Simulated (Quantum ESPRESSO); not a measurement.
# LiF (Griceite): zone-centre phonons

Aim: the zone-centre modes of LiF (Griceite).

Method: DFT LDA, scalar-relativistic, plane waves, PseudoDojo norm-conserving pseudopotentials, in Quantum ESPRESSO 7.5.

## 1. The structure

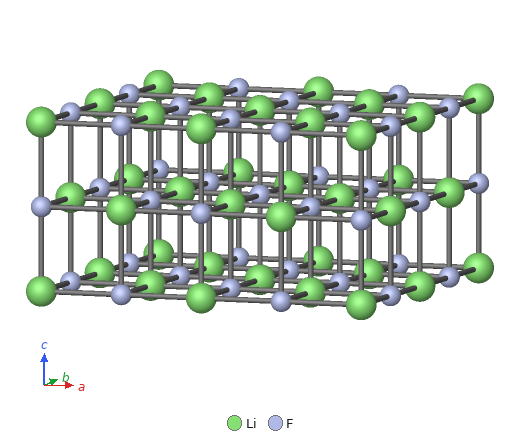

The starting structure, seen slightly off an axis (lithium green, fluorine light blue). 2×2×1 cells are drawn. This picture shows the conventional cell, with its axes. Some periodic images of atoms are drawn too.

## 2. A probe with smearing

A cheap run with smearing and empty bands tells whether the crystal has a gap, which decides between fixed occupations and smearing later on.

Contents of probe.in:

```
&control
   calculation = 'scf'
   prefix = 'x'
   outdir = './tmp'
   pseudo_dir = './pseudo'
   tprnfor = .true.
   tstress = .true.
   verbosity = 'high'
/
&system
   ibrav = 0
   nat = 2
   ntyp = 2
   ecutwfc = 84.0
   occupations = 'smearing'
   smearing = 'gaussian'
   degauss = 0.01
/
&electrons
   conv_thr = 1.0d-07
   mixing_beta = 0.7
   electron_maxstep = 100
/
ATOMIC_SPECIES
 Li      6.9400  Li.upf
 F      18.9984  F.upf
CELL_PARAMETERS angstrom
     0.000000000    2.014000000    2.014000000
     2.014000000    0.000000000    2.014000000
     2.014000000    2.014000000    0.000000000
ATOMIC_POSITIONS crystal
 Li     0.000000000   0.000000000   0.000000000
 F      0.500000000   0.500000000   0.500000000
K_POINTS automatic
 8 8 8 0 0 0
```

Started as:

```console
OMP_NUM_THREADS=1 mpirun -n 4 pw.x -nk 4 -in probe.in > probe.out
```

Log:

```text
[banners, grids, parts of the stress and lines that vanish by symmetry left out]
Program PWSCF v.7.5
     Message from routine setup:
     using ibrav=0 with symmetry is DISCOURAGED, use correct ibrav instead
[...]
kinetic-energy cutoff     =      84.0000  Ry
     charge density cutoff     =     336.0000  Ry
     scf convergence threshold =      1.0E-07
[...]
Exchange-correlation= SLA  PW   NOGX NOGC
                           (   1   4   0   0   0   0   0)
[...]
48 Sym. Ops., with inversion, found
[...]
(     0          1          0      )
                  (     0          0          1      )
[...]
( -0.0000000  1.0000000  0.0000000 )
                  ( -0.0000000  0.0000000  1.0000000 )
[...]
(     1          0         -1      )
                  (     0          0         -1      )
[...]
(  0.0000000 -1.0000000 -0.0000000 )
[...]
(    -1          1          0      )
                  (     0          1         -1      )
[...]
( -1.0000000  0.0000000 -0.0000000 )
                  ( -0.0000000  1.0000000 -0.0000000 )
[...]
number of k points=    29  Gaussian smearing, width (Ry)=  0.0100
[...]
End of self-consistent calculation
[...]
the Fermi energy is     4.7653 ev
!    total energy              =     -63.66078922 Ry
[...]
convergence has been achieved in   7 iterations
[...]
atom    1 type  1   force =    -0.00000000   -0.00000000    0.00000000
     atom    2 type  2   force =    -0.00000000    0.00000000    0.00000000
[...]
Total force =     0.000000     Total SCF correction =     0.000000
[...]
total   stress  (Ry/bohr**3)                   (kbar)     P=      -67.02
[...]
XML data file, charge density, pseudopotentials, collected wavefunctions

   JOB DONE.
```

Run time: 7.4 s. Hardware: 4 MPI ranks of Intel Xeon at 2.50GHz (Skylake/Cascade Lake), shared host; 19 s of CPU time.

This step gave:

```yaml
volume_per_atom: 8.169 Å³
pressure: -6.702 GPa
gap_on_the_k_mesh: 8.864 eV
```

A gap of 8.9 eV opens on this mesh, so the crystal is taken as an insulator; the start stands at -6.7 GPa.

## 3. Relaxation

The relaxation runs at a cutoff a fifth above that of the response, since stress converges more slowly with the basis than frequencies do. Forces and stress are brought to rest with tight thresholds.

Contents of relax.in:

```
&control
   calculation = 'vc-relax'
   prefix = 'x'
   outdir = './tmp'
   pseudo_dir = './pseudo'
   tprnfor = .true.
   tstress = .true.
   forc_conv_thr = 2.0d-05
   etot_conv_thr = 1.0d-07
   nstep = 40
/
&system
   ibrav = 0
   nat = 2
   ntyp = 2
   ecutwfc = 101
   occupations = 'fixed'
   nbnd = 7
/
&electrons
   conv_thr = 1.0d-11
   mixing_beta = 0.7
   electron_maxstep = 100
/
&ions
/
&cell
   press_conv_thr = 0.2
/
ATOMIC_SPECIES
 Li      6.9400  Li.upf
 F      18.9984  F.upf
CELL_PARAMETERS angstrom
     0.000000000    2.014000000    2.014000000
     2.014000000    0.000000000    2.014000000
     2.014000000    2.014000000    0.000000000
ATOMIC_POSITIONS crystal
 Li     0.000000000   0.000000000   0.000000000
 F      0.500000000   0.500000000   0.500000000
K_POINTS automatic
 8 8 8 0 0 0
```

Started as:

```console
OMP_NUM_THREADS=1 mpirun -n 4 pw.x -nk 4 -in relax.in > relax.out
```

Log:

```text
[banners, grids, parts of the stress and lines that vanish by symmetry left out]
[banner, memory and clock lines left out]
Program PWSCF v.7.5

[...]
kinetic-energy cutoff     =     101.0000  Ry
     charge density cutoff     =     404.0000  Ry
     scf convergence threshold =      1.0E-11
[...]
energy convergence thresh.=      1.0E-07
     force convergence thresh. =      2.0E-05
     press convergence thresh. =      2.0E-01
     Exchange-correlation= SLA  PW   NOGX NOGC
                           (   1   4   0   0   0   0   0)
[...]
48 Sym. Ops., with inversion, found
[...]
number of k points=    29
[...]
End of self-consistent calculation
[...]
highest occupied, lowest unoccupied level (ev):     0.5007    9.3649
!    total energy              =     -63.66081517 Ry
[...]
convergence has been achieved in   8 iterations
[...]
atom    1 type  1   force =     0.00000000    0.00000000    0.00000000
     atom    2 type  2   force =     0.00000000   -0.00000000   -0.00000000
     Total force =     0.000000     Total SCF correction =     0.000000
[...]
total   stress  (Ry/bohr**3)                   (kbar)     P=      -66.56
[...]
number of bfgs steps    =   0
[...]
CELL_PARAMETERS (angstrom)
[...]
ATOMIC_POSITIONS (crystal)
Li               0.0000000000        0.0000000000        0.0000000000
F                0.5000000000        0.5000000000        0.5000000000
[...]
New effective cutoffs (rho, wfc):  412.65  103.29
[...]
End of self-consistent calculation
[...]
highest occupied, lowest unoccupied level (ev):     0.7776    9.9558
!    total energy              =     -63.66223067 Ry
[...]
convergence has been achieved in   6 iterations
[...]
atom    1 type  1   force =    -0.00000000   -0.00000000    0.00000000
     atom    2 type  2   force =     0.00000000    0.00000000    0.00000000
     Total force =     0.000000     Total SCF correction =     0.000000
[...]
total   stress  (Ry/bohr**3)                   (kbar)     P=      -45.32
[...]
number of bfgs steps    =   1
[...]
CELL_PARAMETERS (angstrom)
[...]
ATOMIC_POSITIONS (crystal)
Li               0.0000000000        0.0000000000       -0.0000000000
F                0.5000000000        0.5000000000        0.5000000000
[...]
New effective cutoffs (rho, wfc):  427.19  106.93
[...]
End of self-consistent calculation
[...]
highest occupied, lowest unoccupied level (ev):     1.2226   10.9064
!    total energy              =     -63.66320560 Ry
[...]
convergence has been achieved in   7 iterations
[...]
atom    1 type  1   force =     0.00000000    0.00000000    0.00000000
     atom    2 type  2   force =    -0.00000000   -0.00000000   -0.00000000
     Total force =     0.000000     Total SCF correction =     0.000000
[...]
total   stress  (Ry/bohr**3)                   (kbar)     P=       -6.03
[...]
number of bfgs steps    =   2
[...]
CELL_PARAMETERS (angstrom)
[...]
ATOMIC_POSITIONS (crystal)
[...]
New effective cutoffs (rho, wfc):  429.40  107.48
[...]
End of self-consistent calculation
[...]
highest occupied, lowest unoccupied level (ev):     1.2913   11.0534
!    total energy              =     -63.66322002 Ry
[...]
convergence has been achieved in   7 iterations
[...]
atom    1 type  1   force =     0.00000000    0.00000000    0.00000000
     atom    2 type  2   force =    -0.00000000    0.00000000    0.00000000
     Total force =     0.000000     Total SCF correction =     0.000000
[...]
total   stress  (Ry/bohr**3)                   (kbar)     P=        0.62
[...]
number of bfgs steps    =   3
[...]
CELL_PARAMETERS (angstrom)
[...]
ATOMIC_POSITIONS (crystal)
[...]
New effective cutoffs (rho, wfc):  429.19  107.43
[...]
End of self-consistent calculation
[...]
highest occupied, lowest unoccupied level (ev):     1.2849   11.0396
!    total energy              =     -63.66322017 Ry
[...]
convergence has been achieved in   5 iterations
[...]
atom    1 type  1   force =     0.00000000    0.00000000   -0.00000000
     atom    2 type  2   force =     0.00000000    0.00000000   -0.00000000
     Total force =     0.000000     Total SCF correction =     0.000000
[...]
total   stress  (Ry/bohr**3)                   (kbar)     P=       -0.01
[...]
number of bfgs steps    =   4
[...]
small trust_radius: resetting bfgs history
[...]
CELL_PARAMETERS (angstrom)
[...]
ATOMIC_POSITIONS (crystal)
[...]
New effective cutoffs (rho, wfc):  429.19  107.43
[...]
End of self-consistent calculation
[...]
highest occupied, lowest unoccupied level (ev):     1.2849   11.0397
!    total energy              =     -63.66322017 Ry
[...]
convergence has been achieved in   2 iterations
[...]
atom    1 type  1   force =     0.00000000    0.00000000    0.00000000
     atom    2 type  2   force =     0.00000000   -0.00000000   -0.00000000
     Total force =     0.000000     Total SCF correction =     0.000000
[...]
total   stress  (Ry/bohr**3)                   (kbar)     P=       -0.00
[...]
bfgs converged in   6 scf cycles and   5 bfgs steps
[...]
End of BFGS Geometry Optimization
     Final enthalpy           =     -63.6632201698 Ry
     File ./tmp/x.bfgs deleted, as requested
[...]
CELL_PARAMETERS (angstrom)
[...]
ATOMIC_POSITIONS (crystal)
Li               0.0000000000        0.0000000000       -0.0000000000
F                0.5000000000        0.5000000000        0.5000000000
[...]
Final scf calculation at the relaxed structure.
[...]
kinetic-energy cutoff     =     101.0000  Ry
     charge density cutoff     =     404.0000  Ry
     scf convergence threshold =      1.0E-13
[...]
press convergence thresh. =      2.0E-01
     Exchange-correlation= SLA  PW   NOGX NOGC
                           (   1   4   0   0   0   0   0)
[...]
48 Sym. Ops., with inversion, found
[...]
number of k points=    29
[...]
End of self-consistent calculation
[...]
highest occupied, lowest unoccupied level (ev):     1.2849   11.0397
!    total energy              =     -63.66321523 Ry
[...]
convergence has been achieved in   9 iterations
[...]
atom    1 type  1   force =    -0.00000000   -0.00000000    0.00000000
     atom    2 type  2   force =     0.00000000    0.00000000   -0.00000000
     Total force =     0.000000     Total SCF correction =     0.000000
[...]
total   stress  (Ry/bohr**3)                   (kbar)     P=       -0.11
[...]
XML data file, charge density, pseudopotentials, collected wavefunctions
```

Run time: 70 s. Hardware: 4 MPI ranks.

Step by step:

```csv
step,energy less that of the first step (eV),largest force (eV/Å),pressure (GPa),volume (Å³)
1,0.0000,0.0000,-6.66,16.34
2,-0.0193,0.0000,-4.53,15.79
3,-0.0325,0.0000,-0.60,14.99
4,-0.0327,0.0000,0.06,14.88
5,-0.0327,0.0000,0.00,14.89
6,-0.0327,0.0000,0.00,14.89
7,-0.0327,0.0000,-0.01,14.89
```

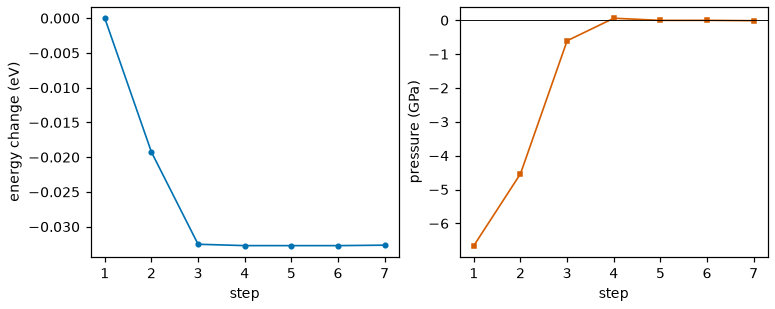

Energy and pressure along the relaxation.

```csv
"conventional cell, symmetrised",before,after,change
a (Å),4.028,3.905,-3.1 %
b (Å),4.028,3.905,-3.1 %
c (Å),4.028,3.905,-3.1 %
volume (Å³/atom),8.17,7.44,-8.9 %
```

Final coordinates:

```xyz
2
Lattice="0.0000 1.9525 1.9525 1.9525 0.0000 1.9525 1.9525 1.9525 0.0000" Properties=species:S:1:pos:R:3 pbc="T T T"
Li    0.0000    0.0000    0.0000
F     1.9525    1.9525    1.9525
```

The last row of the table of steps is pw.x's closing run on a basis chosen anew for the final cell, so its energy can jump.

Numbers from this step:

- volume per atom: 7.443 Å³
- pressure: -0.01100 GPa
- gap on the k-mesh: 9.755 eV

The volume changes by -8.9 % from the cell with which this run began.

## 4. Self-consistent run for the response

The response is built on this ground state, so it is converged far tighter than an energy would need. With a gap, occupations are fixed, which also allows the response to an electric field.

Contents of scf.in:

```
&control
   calculation = 'scf'
   prefix = 'x'
   outdir = './tmp'
   pseudo_dir = './pseudo'
   tprnfor = .true.
   tstress = .true.
/
&system
   ibrav = 0
   nat = 2
   ntyp = 2
   ecutwfc = 84.0
   occupations = 'fixed'
   nbnd = 7
/
&electrons
   conv_thr = 1.0d-12
   mixing_beta = 0.7
   electron_maxstep = 100
/
ATOMIC_SPECIES
 Li      6.9400  Li.upf
 F      18.9984  F.upf
CELL_PARAMETERS angstrom
     0.000000000    1.952480390    1.952480390
     1.952480390    0.000000000    1.952480390
     1.952480390    1.952480390    0.000000000
ATOMIC_POSITIONS crystal
 Li     0.000000000   0.000000000   0.000000000
 F      0.500000000   0.500000000   0.500000000
K_POINTS automatic
 8 8 8 0 0 0
```

Started as:

```console
OMP_NUM_THREADS=1 mpirun -n 4 pw.x -nk 4 -in scf.in > scf.out
```

Log:

```text
[banners, grids, parts of the stress and lines that vanish by symmetry left out]
[banner, memory and clock lines left out]
Program PWSCF v.7.5

[...]
kinetic-energy cutoff     =      84.0000  Ry
     charge density cutoff     =     336.0000  Ry
     scf convergence threshold =      1.0E-12
[...]
Exchange-correlation= SLA  PW   NOGX NOGC
                           (   1   4   0   0   0   0   0)
[...]
48 Sym. Ops., with inversion, found
[...]
number of k points=    29
[...]
End of self-consistent calculation
[...]
highest occupied, lowest unoccupied level (ev):     1.2849   11.0398
!    total energy              =     -63.66318950 Ry
[...]
convergence has been achieved in   9 iterations
[...]
atom    1 type  1   force =    -0.00000000    0.00000000   -0.00000000
     atom    2 type  2   force =     0.00000000   -0.00000000    0.00000000
     Total force =     0.000000     Total SCF correction =     0.000000
[...]
total   stress  (Ry/bohr**3)                   (kbar)     P=       -0.16
[...]
XML data file, charge density, pseudopotentials, collected wavefunctions
```

The job ended after 7 s (4 MPI ranks; 18 s of CPU time).

Read from the output:

```
pressure : -0.016 GPa
```

The cell stands at -0.016 GPa, close enough for phonons.

(Part 1 of 2 ends here.)

[Host names and launcher messages were left out of these logs when they were recorded.]

[Logs are printed without paths, hosts, clocks, repeated set-up lines and the standing remarks that a program may print on its own settings, such as how far it seeks lower states.]

[Hosts, paths, dates, database ids (printed as entryN), source tags and the programs' standing remarks are cut or masked in the printed files.]
